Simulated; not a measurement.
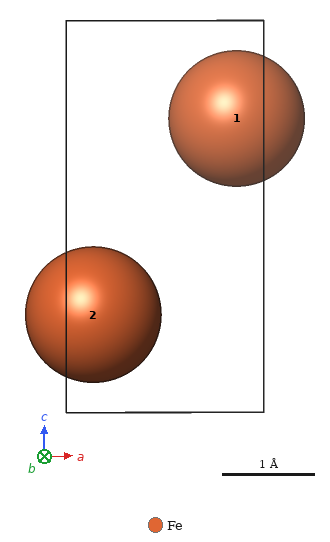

**Figure 1.** The structure (spheres-only view of the cell of the calculation, along the b axis; atoms are numbered from 1 in the order of the input).

## Single-point calculation of Fe

Fe (2 atoms in the cell), computed with DFT LDA, scalar-relativistic, plane waves, PAW, spin-polarised.

The structure derives from a Materials Project entry. Figures and captions count atoms from 1; the log counts them from 0 in places.

### Input file
```yaml
crystal:
  lattice:
    - [2.4153734936, 0.0, 0.0]
    - [1.2012560615, 2.3586740141, 0.0]
    - [0.0072576999, -0.0001609533, 4.2730867543]
  atoms:
    - { symbol: Fe, position: [0.86300463, 0.77051534, 0.7500009], spin: 2.41 }
    - { symbol: Fe, position: [0.13699537, 0.22948466, 0.24999909], spin: 2.41 }
magnetization:
  spin_polarized: true
basis:
  ecutwfc: 420
  fft_grid_basis: typed
kpoints:
  mp_grid: { grid: [16, 14, 8] }
hamiltonian:
  xc: lda
  pseudopotentials: { kind: paw }
scf:
  occupations: { method: gaussian, width: 0.05 }
  n_extra_bands: 10
output:
  forces: true
  stress: false
  eigenvalues: true
  bader: false
  write_density: false
  volumetric_format: npy
  populations: true
  band_densities:
    - { e_range: [-0.25, 0.25] }
    - { e_range: [-1.2, 0.0] }
    - { e_range: [0.0, 1.2] }
    - { e_range: [-8.43, -5.61] }
    - { e_range: [-5.61, -2.8] }
  dos:
    e_range: [-30, 8]
    de: 0.02
    method: { smearing: { sigma: 0.03, scheme: gaussian } }
    projected: { site_lists: { Fe: [Fe] } }
checkpoint:
  read: start.run
  write: ck
  compress: false
  write_wavefunctions: false
  write_every: 100000
```

Run as:
```bash
dft run input.yaml --threads 2 --pin off --max-ram 4096MiB --backend cpu --events-out ev --progress --plain --runs-dir out
```

### What the program printed
```
Warning: checkpoint.read: spin seed differs: saved 66e44d24c7f2…, current 87534aa90fb1…; the loaded state replaces the seed-built initial guess (but the starting_ns of a DFT+U solve that opens without the state's occupation matrices), so the run may converge into the producing seed's basin, or, where the symmetry group that follows from this deck's starting moments and starting_ns does not hold the saved magnetisation, lose that magnetisation at its first build. Where atoms have moved since the state was saved, this difference can also decide whether moments are moved with them. A self-consistent run of this deck without the state starts from its starting moments and, under a DFT+U term, its starting_ns
scf.n_extra_bands = 10 over 16 filled bands (N_el = 32.0): the run solves 26 bands
Engine: dft, x86_64-unknown-linux-gnu
Pseudopotentials: kind: paw
Pseudopotential: Fe, paw, valence charge 16, recommended cutoff 420 eV (normal), Fe.paw
Functional definition: SPW92
  exchange = slater_x
  correlation = pw_c
Crystal: 2 atoms, lattice volume = 24.344 Å³
Basis set: ecut = 420 eV, 467 PW (Γ)
Bands: 26, of which v1, the nominal top of the filled ones, is band 16 counted from 1 (15 counted from 0)
Symmetry: 2 space group operations
Space group: P-1 (ITA 2), of the structure as read, at distance tolerance 2.9e-5 Å
Magnetic group: BNS 2.4 (UNI 4), of the structure as read, at distance tolerance 2.9e-5 Å
k-points: 900 of 1792
Non-local potential: Fe, projectors of the file, l = 0: 3, l = 1: 2, l = 2: 3, l = 3: 1
PAW form: soft (Blöchl's): semilocal exchange-correlation on the pseudo side does not see the compensation charge
PAW frozen core: Fe, regenerated for the run's functional, and the local potential with it (the file was generated under x = pbe(κ = 0.804, μ = 0.2195149727645171), c = pbe(β = 0.06672455060314922))
PAW one-centre angular grid: Fe, 590 points (default); XC on 64 Gauss nodes
Initial density: read from a saved state, or passed on in memory by an earlier SCF of this step, an earlier step, the calling program or the single point that the run made first
Stability of the state it starts from, as read at its close in the collinear treatment: not read negative (Ritz values of 1 − χ₀K, real part plus size of imaginary part, from 0.72 to 0.90, by its mixing steps under the symmetry group of the SCF that read it); its run was given moments
Starting moments: Σ|m| = 4.82 μB on 2 of 2 sites; this step starts from the density that it was given
Initial wavefunctions: pseudopotential atomic-orbital guess
Functional: x = slater, c = lda
iter 1 solved again at ethr=8.80e-10 eV; its pass at ethr=3.10e-3 eV (dr2=2.82e-7 eV) is discarded
SCF iter   1: F=—  HF=-8839.244943 eV  |F-HF|=—  |Δ(HF+E_count)|=         —  Δρ=1.52e-6 (↑9.47e-7 ↓1.52e-6)  dr2=7.09e-10  dr2_m=6.05e-11  M=4.845 μB ∫|m|=4.951 μB  β_m=0.30  ethr=8.80e-10  ⟨swp⟩=4.2  Hψ=350709  notcnv=0
preconditioner: auto → none  [metal: Δε(μ)=0.003 eV  Ē_g=11.878 eV  σ=0.050 eV  W_gap=0.03  n_scr=4 (ndim 8)  ℏωp=30.1 eV  f_vac=0.000  D(μ)=2.32/eV (n_scr^D=34)]
SCF iter   2: F=-8839.244943 eV  HF=-8839.244943 eV  |F-HF|=1.46e-11  |Δ(HF+E_count)|=  4.67e-10  Δρ=7.45e-7 (↑7.45e-7 ↓7.36e-7)  dr2=4.22e-11  dr2_m=8.26e-11  M=4.845 μB ∫|m|=4.951 μB  ethr=2.22e-12  ⟨swp⟩=5.0  Hψ=140410  notcnv=0
SCF 1 converged in 2 iterations: F = -8839.244943 eV  dr2 = 4.22e-11
  greatest PAW one-centre occupation: 1.003 electrons in one spin orbital (limit 2), on the Fe atom at site 1 (counted from 0), in its partial waves of l = 1
SCF converged after 2 iterations
Magnetization: 4.8452 μB (18.4226 up, 13.5774 down)
Absolute magnetization: 4.9511 μB (∫|ρ↑−ρ↓|, with the PAW one-centre terms)
Spin contamination: 0.0547 ħ² per cell (⟨S²⟩ above its minimum at these occupations)
Per-site moments (μB) at R_I (Å): [(2.4088272153312147, 0.99634156611), (2.4088272153312156, 0.99634156611)]
Free energy (F): -8839.244943 eV
Harris-Foulkes:  -8839.244943 eV  (|F-HF|=1.46e-11)
Internal energy: -8839.242042 eV  (E = F + TS)
E sigma→0 (E₀):  -8839.243492 eV
Entropy (-TS):   -0.002901 eV (-1.451 meV/atom)
Fermi energy:    16.799048 eV
--- Per-component energies (eV) ---
  E_band       = -470.328216
  E_kinetic    = 698.468594
  E_local      = -4318.257016  (includes V_loc(G=0)·N_el)
  E_nonlocal   = 448.288742
  E_hartree    = 1800.886595
  E_xc         = -232.535114
  E_vxc        = -300.923421  (∫ρ·V_xc dr)
  E_paw        = -2612.830961  (= ΣΔE_a)
  E_vpaw       = -599.679767  (= ΣTr[D̂ρ^β])
  E_aug_tail   = 0.001661  (compensation charges beyond the density's cutoff)
  E_ewald      = -4624.067613
  E_core_change = 0.803071  (= ΣΔE_core)
  E_smearing   = -0.002901  (= −TS)
  E_closure    = -0.000000  (closes the sum)
  Σ components = -8839.244943   (vs F -8839.244943, Δ=0.00e0)
--- Forces (eV/Å), atoms counted from 1 ---
  atom   1  Fe    -0.03455032     0.07009671     0.00006979
  atom   2  Fe     0.03455032    -0.07009671    -0.00006979
  max |Σ_I F_I| component: 0.00e0 eV/Å
--- Band table (eV; the first three rows and the last of 1800) ---
  k-point 0 ↑: bands = ["-70.5524", "-70.4991", "-37.1078", "-36.8646", "-36.7968", "-36.7873", "-36.7441", "-36.7350", "8.3870", "12.0100", "13.9744", "14.0280", "14.8099", "14.8299", "15.1953", "15.2493", "15.7632", "15.9827", "16.3638", "16.5162", "22.4738", "34.7059", "38.8955", "39.8285", "40.1702", "41.0660"]
  k-point 1 ↑: bands = ["-70.5503", "-70.5011", "-37.0960", "-36.8631", "-36.7992", "-36.7987", "-36.7437", "-36.7354", "8.5284", "11.9611", "13.9735", "14.0178", "14.7571", "14.8980", "15.1474", "15.2056", "15.8254", "15.8780", "16.0199", "16.4544", "23.2601", "34.8768", "37.8073", "39.7038", "40.0148", "41.0850"]
  k-point 2 ↑: bands = ["-70.5446", "-70.5069", "-37.0624", "-36.8629", "-36.8268", "-36.8059", "-36.7427", "-36.7364", "8.9431", "11.7433", "13.9908", "13.9934", "14.6132", "14.8785", "15.0597", "15.1128", "15.1905", "15.9523", "16.0928", "16.2799", "25.1080", "35.2368", "35.5964", "39.0098", "40.0531", "41.0243"]
  k-point 899 ↓: bands = ["-67.7408", "-67.7406", "-34.5412", "-34.5412", "-34.2732", "-34.2727", "-34.1700", "-34.1693", "13.7856", "13.7877", "15.2025", "15.2103", "17.2867", "17.2884", "18.0306", "18.0326", "19.0193", "19.0217", "20.3115", "20.3226", "25.4093", "25.4340", "32.9284", "32.9474", "35.6979", "35.7462"]
--- Löwdin populations: 2 sites ---
  site symbol       q [e]    m [muB]
     0     Fe     15.7910     2.4701
     1     Fe     15.7910     2.4701
  spilling = 0.013062 (of n_electrons = 32.000000)
--- Band densities, each state counted as filled ---
  window                                       electrons  max residual (eV)  cut levels
  e_range: [-0.25, 0.25]             0.443638 + 0.762277             1.3e-4           0
  e_range: [-1.2, 0]                 2.819754 + 2.070312             7.3e-6           0
  e_range: [0, 1.2]                  0.526786 + 2.185826             1.7e-4           0
  e_range: [-8.43, -5.61]            0.286272 + 0.199219             4.7e-6           0
  e_range: [-5.61, -2.8]             3.557478 + 1.023996             4.7e-6           0
```

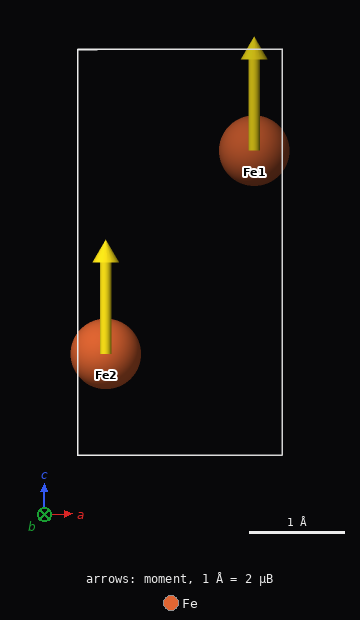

**Figure 2.** Magnetic moments of the sites as yellow arrows (ball-and-stick view of the cell of the calculation, along the b axis; atoms are numbered from 1 in the order of the input); small moments hardly show. The run is collinear, so the axis drawn is arbitrary. Site moments: Fe1, Fe2 (2.41 μB). They are counted near the atoms and needn't add up to the moment of the cell.

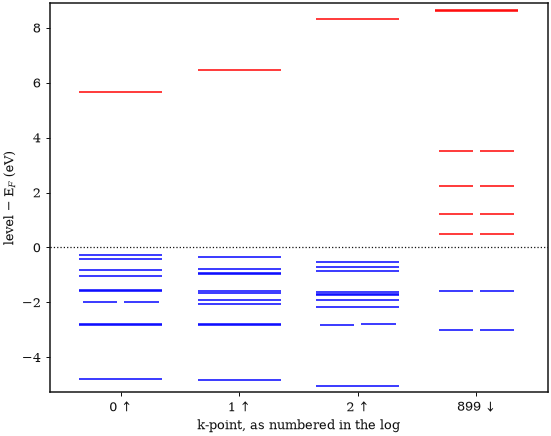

**Figure 3.** Kohn–Sham levels near the Fermi level (dotted) at the few k-points that the log prints; levels within 0.02 eV of each other stand side by side. The system is metallic on the full mesh.

### Key numbers

| quantity | value |
| --- | --- |
| outcome | converged |
| space group (tolerance 0.01 Å) | P-1 (2) |
| electrons treated | 32 |
| free energy | −8839.2449 eV |
| Fermi energy | 16.799 eV |
| gap on the k-point mesh | none (metallic) |
| net moment of the cell | 4.85 μB |
| integrated absolute moment | 4.95 μB |
| largest force (length of the vector) | 0.078 eV/Å |
| hardware | 2 threads of AMD EPYC (Zen 3), 189 GiB of memory available, shared host |
| wall time | 61 s (CPU time 1.7 min) |
| peak memory | 1 GiB |

The program warns: the state was not tested for a lower one.
